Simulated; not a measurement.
# TiS₂ and HfS₂ side by side

TiS₂ and HfS₂ in one structure type (P3̄m1), both computed with r²SCAN. They differ in one element alone, Ti and Hf, which stand in one column of the periodic table. Each panel has its zero at its own valence-band top.

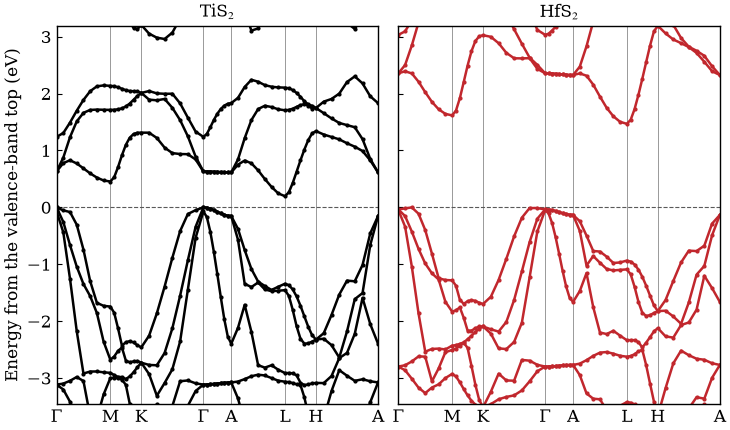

| compound | a (Å) | gap on the path (eV) | kind | valence top | conduction bottom |
| --- | --- | --- | --- | --- | --- |
| TiS₂ | 3.41 | 0.20 | indirect | Γ | L |
| HfS₂ | 3.64 | 1.47 | indirect | between Γ and M (about 25 % of the way from Γ) | L |

From TiS₂ to HfS₂ the gap rises, from 0.20 to 1.47 eV. Both gaps are indirect on this path. Spin–orbit coupling is left out, which matters most for the heaviest of them.

Wall times of the underlying runs (r2SCAN, 3 atoms, cutoff 500 eV), all on 4 threads of Arm Neoverse V2, shared host:

| run | formula | k-mesh | dense mesh | wall time |
| --- | --- | --- | --- | --- |
| SCF | TiS2 | 15×15×8 | – | 7.7 s |
| SCF, dense-mesh levels and bands, from a saved state | TiS2 | 15×15×8 | 18×18×8 | 9.2 s |
| SCF | HfS2 | 9×9×6 | – | 3.5 s |
| SCF, dense-mesh levels and bands, from a saved state | HfS2 | 9×9×6 | 18×18×8 | 9.8 s |
